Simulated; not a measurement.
## Rh: single-point calculation

The run: single-point calculation of Rh (P6₃/mmc, 4 atoms in the cell). Method and program: DFT, r2SCAN, plane waves, PAW, no spin polarisation.

The structure derives from a Materials Project entry.

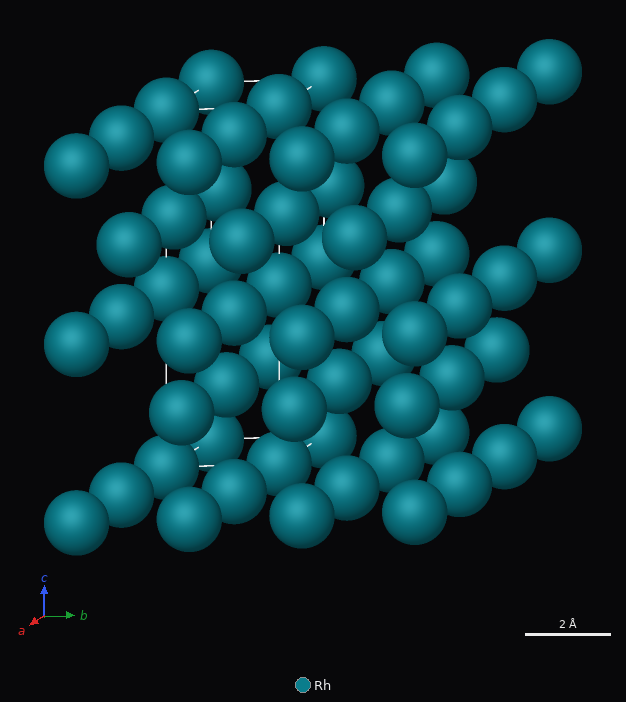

**Figure 1.** The input geometry (spheres-only view of the cell of the calculation, repeated 3 × 3 × 1, seen slightly off an axis).

**Key numbers**

| quantity | value |
| --- | --- |
| outcome | converged |
| space group (tolerance 0.01 Å) | P6₃/mmc (194) |
| electrons treated | 68 |
| free energy | −25660.5572 eV |
| Fermi energy | 22.213 eV |
| gap on the k-point mesh | none (metallic) |
| pressure | 2.39 GPa |
| largest force (length of the vector) | under 0.001 eV/Å |
| hardware | 1 thread of Intel Xeon (Granite Rapids), 192 GiB of memory available, shared host |
| wall time | 12 s |
| peak memory | 0.48 GiB |

**Notes**

Settings chosen away from the usual ones: kpoints.mp_grid.grid set to [6, 6, 2] (from [18, 18, 6]); scf.occupations.width removed; scf.occupations.method set to tetrahedron_uncorrected (from gaussian); crystal.symmetry set to {"detect": false}. These settings are looser than, or depart from, a standard set-up, so the numbers are not reference values for this system.

**Input file**
```yaml
crystal:
  lattice:
    - [2.6888480629, 0.0, 0.0]
    - [-1.3444240314, 2.3286107294, 0.0]
    - [0.0, 0.0, 8.777400168]
  atoms:
    - { symbol: Rh, position: [0.0, 0.0, 0.0] }
    - { symbol: Rh, position: [0.3333333333, 0.6666666667, 0.25] }
    - { symbol: Rh, position: [0.0, 0.0, 0.5] }
    - { symbol: Rh, position: [0.6666666667, 0.3333333333, 0.75] }
  symmetry: { detect: false }
basis:
  ecutwfc: 500
kpoints:
  mp_grid: { grid: [6, 6, 2] }
hamiltonian:
  xc: r2scan
scf:
  occupations: { method: tetrahedron_uncorrected }
output:
  forces: true
  eigenvalues: true
  stress: true
```

Launch command:
```bash
dft run input.yaml --threads 1 --pin off --max-ram 2560MiB --backend cpu --events-out ev --progress --plain --runs-dir out
```

**What the program printed**
```
band count auto-derived: 42 (N_el = 68.0; filled up to band 34; 41 by the electrons, moments and atoms)
Engine: dft, x86_64-unknown-linux-gnu
Pseudopotentials: kind: paw
Pseudopotential: Rh, paw, valence charge 17, recommended cutoff 500 eV (meta_gga), Rh.paw
Functional definition: r2SCAN
  parameter k0 = 0.174
  parameter k1 = 0.065
  parameter a1 = 4.9479
  exchange = r2scan_x(k0 = k0, k1 = k1, a1 = a1)
  correlation = r2scan_c
Crystal: 4 atoms, lattice volume = 54.958 Å³
Basis set: ecut = 500 eV, 1389 PW (Γ), exchange–correlation on 80×80×288 points (64 copies of the dense FFT grid, shifted against one another)
Bands: 42, of which v1, the nominal top of the filled ones, is band 34 counted from 1 (33 counted from 0)
Symmetry: 1 space group operations
k-points: 40 of 72 (time reversal used)
Non-local potential: Rh, projectors of the file, l = 0: 3, l = 1: 2, l = 2: 2, l = 3: 1
PAW form: soft (Blöchl's): semilocal exchange-correlation on the pseudo side does not see the compensation charge
PAW frozen core: Rh, regenerated for the run's functional (the file was generated under x = pbe(κ = 0.804, μ = 0.2195149727645171), c = pbe(β = 0.06672455060314922))
PAW one-centre angular grid: Rh, 590 points (default); XC on 160 Gauss nodes
Initial density: superposition of atomic densities (neutral atoms: chi_scale 0, normalization atom), corrected by the library's trained network
Initial wavefunctions: pseudopotential atomic-orbital guess
Functional: x = r2scan, c = r2scan; τ floored in thin density (d = 2e-4 eV/Å³)
SCF iter   1: F=—  HF=-25660.515655 eV  |F-HF|=—  |Δ(HF+E_count)|=         —  Δρ=1.55e-2  dr2=3.39e-2  dr2_τ=3.40e-2  ethr=1.77e-3  ⟨swp⟩=6.2  Hψ=5984  notcnv=0
preconditioner: auto → Kerker (q_TF=auto, 2.827 Å⁻¹)  [metal: no gap  n_scr=24 (ndim 8)  ℏωp=30.1 eV  f_vac=0.000]
SCF iter   2: F=—  HF=-25660.555370 eV  |F-HF|=—  |Δ(HF+E_count)|=   3.97e-2  Δρ=8.84e-3  dr2=1.30e-2  dr2_τ=1.30e-3  ethr=4.98e-5  ⟨swp⟩=2.1  Hψ=2993  notcnv=0  defer=53
SCF iter   3: F=—  HF=-25660.557963 eV  |F-HF|=—  |Δ(HF+E_count)|=   2.59e-3  Δρ=4.59e-3  dr2=2.06e-2  dr2_τ=1.34e-3  ethr=1.91e-5  ⟨swp⟩=2.2  Hψ=2707  notcnv=0  defer=53
SCF iter   4: F=—  HF=-25660.557198 eV  |F-HF|=—  |Δ(HF+E_count)|=   7.65e-4  Δρ=1.91e-3  dr2=2.55e-3  dr2_τ=2.18e-4  ethr=1.91e-5  ⟨swp⟩=2.0  Hψ=1791  notcnv=0  defer=53
SCF iter   5: F=—  HF=-25660.557192 eV  |F-HF|=—  |Δ(HF+E_count)|=   6.56e-6  Δρ=4.71e-4  dr2=1.05e-4  dr2_τ=4.55e-6  ethr=3.75e-6  ⟨swp⟩=2.0  Hψ=1787  notcnv=0  defer=53
SCF iter   6: F=—  HF=-25660.557219 eV  |F-HF|=—  |Δ(HF+E_count)|=   2.68e-5  Δρ=1.79e-4  dr2=2.61e-5  dr2_τ=8.23e-7  ethr=1.55e-7  ⟨swp⟩=3.0  Hψ=2548  notcnv=0  defer=53
SCF iter   7: F=—  HF=-25660.557243 eV  |F-HF|=—  |Δ(HF+E_count)|=   2.41e-5  Δρ=2.71e-4  dr2=1.54e-4  dr2_τ=3.88e-6  ethr=3.84e-8  ⟨swp⟩=2.3  Hψ=2575  notcnv=0  defer=53  recentre
SCF iter   8: F=—  HF=-25660.557244 eV  |F-HF|=—  |Δ(HF+E_count)|=   1.41e-6  Δρ=6.39e-5  dr2=4.29e-6  dr2_τ=9.16e-8  ethr=3.84e-8  ⟨swp⟩=2.0  Hψ=1900  notcnv=0  defer=53
SCF iter   9: F=—  HF=-25660.557246 eV  |F-HF|=—  |Δ(HF+E_count)|=   1.63e-6  Δρ=1.88e-5  dr2=3.31e-7  dr2_τ=8.59e-9  ethr=6.30e-9  ⟨swp⟩=2.0  Hψ=2614  notcnv=0  defer=53
SCF iter  10: F=—  HF=-25660.557246 eV  |F-HF|=—  |Δ(HF+E_count)|=   3.37e-7  Δρ=2.44e-5  dr2=1.23e-6  dr2_τ=3.41e-8  ethr=1.47e-10  ⟨swp⟩=5.6  Hψ=5831  notcnv=0
SCF iter  11: F=-25660.557246 eV  HF=-25660.557246 eV  |F-HF|=1.35e-8  |Δ(HF+E_count)|=   3.89e-9  Δρ=5.09e-6  dr2=2.47e-8  dr2_τ=1.21e-9  ethr=1.47e-10  ⟨swp⟩=2.9  Hψ=5287  notcnv=0
SCF 1 converged in 11 iterations: F = -25660.557246 eV  dr2 = 2.47e-8
  greatest PAW one-centre occupation: 1.000 electrons in one spin orbital (limit 2), on the Rh atom at site 2 (counted from 0), in its partial waves of l = 1
```

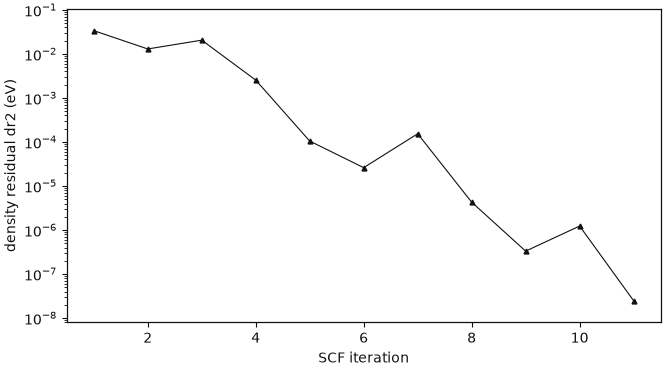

**Figure 2.** Convergence of the self-consistent field: density residual dr2 against the SCF iteration. The residual falls unevenly and jumps up by a factor of two or more 2 times on the way down.

```
SCF converged after 11 iterations
Free energy (F): -25660.557246 eV
Harris-Foulkes:  -25660.557246 eV  (|F-HF|=1.35e-8)
Internal energy: -25660.501079 eV  (E = F + TS)
E sigma→0 (E₀):  -25660.557246 eV
Entropy (-TS):   -0.056167 eV (-14.042 meV/atom)
Fermi energy:    22.213184 eV
--- Per-component energies (eV) ---
  E_band       = -406.936442
  E_kinetic    = 2293.302089
  E_local      = -6255.545827  (includes V_loc(G=0)·N_el)
  E_nonlocal   = 1422.301080
  E_hartree    = 2201.871588
  E_xc         = -867.205587
  E_vxc        = -1256.474307  (∫ρ·V_xc dr)
  E_paw        = -14417.124855  (= ΣΔE_a)
  E_vpaw       = -1099.267644  (= ΣTr[D̂ρ^β])
  E_aug_tail   = 0.002652  (compensation charges beyond the density's cutoff)
  E_vtau       = 85.003435  (kinetic-family band-sum trace: ∫τ·v_τ [+ j·A + Jᵃ·Aᵃ] dr)
  E_ewald      = -10036.622382
  E_core_change = -1.479838  (= ΣΔE_core)
  E_smearing   = -0.056167  (= −TS)
  E_closure    = 0.000000  (closes the sum)
  Σ components = -25660.557246   (vs F -25660.557246, Δ=0.00e0)
--- Forces (eV/Å), atoms counted from 1 ---
  atom   1  Rh     0.00000006    -0.00000007     0.00000004
  atom   2  Rh    -0.00000009    -0.00000004    -0.00001396
  atom   3  Rh     0.00000008    -0.00000017    -0.00000004
  atom   4  Rh    -0.00000007     0.00000006     0.00001403
  max |Σ_I F_I| component: 2.22e-7 eV/Å
--- Stress (GPa, compression-positive) ---
        4.597149      -0.000000      -0.000000
       -0.000000       4.597150      -0.000000
       -0.000000      -0.000000      -2.017647
  P = ⅓ Tr σ = 2.3922 GPa (23.922 kbar)
--- Band table (eV; the first three rows and the last of 40) ---
  k-point 0: bands = ["-58.8962", "-58.8487", "-58.8158", "-58.7679", "-26.3461", "-25.9793", "-25.9465", "-25.6262", "-25.6262", "-25.5863", "-25.5863", "-25.5664", "-25.5539", "-25.5539", "-25.5136", "-25.5136", "14.0702", "15.9007", "15.9058", "15.9285", "18.9329", "18.9800", "18.9800", "18.9814", "19.0348", "19.0418", "19.0418", "19.4331", "19.4331", "19.5634", "19.5634", "20.7204", "20.7204", "21.3327", "21.3327", "21.8816", "21.8816", "22.6848", "22.6848", "23.1161", "31.3183", "37.3049"]
  k-point 1: bands = ["-58.8790", "-58.8789", "-58.7853", "-58.7853", "-26.2355", "-26.2354", "-25.6837", "-25.6837", "-25.6114", "-25.6114", "-25.6114", "-25.6114", "-25.5286", "-25.5286", "-25.5285", "-25.5285", "14.7000", "14.7000", "16.0470", "16.0471", "18.8082", "18.8083", "19.1316", "19.1316", "19.1316", "19.1316", "19.3176", "19.3176", "19.3176", "19.3176", "21.0448", "21.0448", "21.0448", "21.0448", "21.1859", "21.1859", "22.3221", "22.3221", "22.3221", "22.3221", "33.9469", "33.9469"]
  k-point 2: bands = ["-58.8688", "-58.8283", "-58.7954", "-58.7546", "-26.2808", "-25.9974", "-25.9758", "-25.7703", "-25.7001", "-25.6725", "-25.6664", "-25.6569", "-25.6222", "-25.5910", "-25.5899", "-25.5390", "15.0326", "16.5195", "16.7171", "16.7424", "17.9249", "18.2105", "18.5454", "18.5511", "18.8487", "19.4941", "19.5204", "19.6235", "19.7590", "19.9493", "20.1571", "20.2373", "20.2795", "20.4361", "21.4938", "21.8142", "22.3586", "22.4783", "22.7909", "26.7296", "31.1914", "38.1146"]
  k-point 39: bands = ["-58.7721", "-58.7721", "-58.7285", "-58.7285", "-26.2539", "-26.2539", "-26.2075", "-26.2074", "-25.8748", "-25.8747", "-25.7774", "-25.7774", "-25.7384", "-25.7384", "-25.6471", "-25.6471", "16.0789", "16.0789", "16.3402", "16.3403", "16.5071", "16.5071", "18.4897", "18.4897", "19.3962", "19.3962", "20.8718", "20.8718", "21.2460", "21.2460", "22.1136", "22.1136", "22.8791", "22.8792", "23.1173", "23.1173", "25.3208", "25.3208", "26.7908", "26.7908", "31.9241", "31.9241"]
```
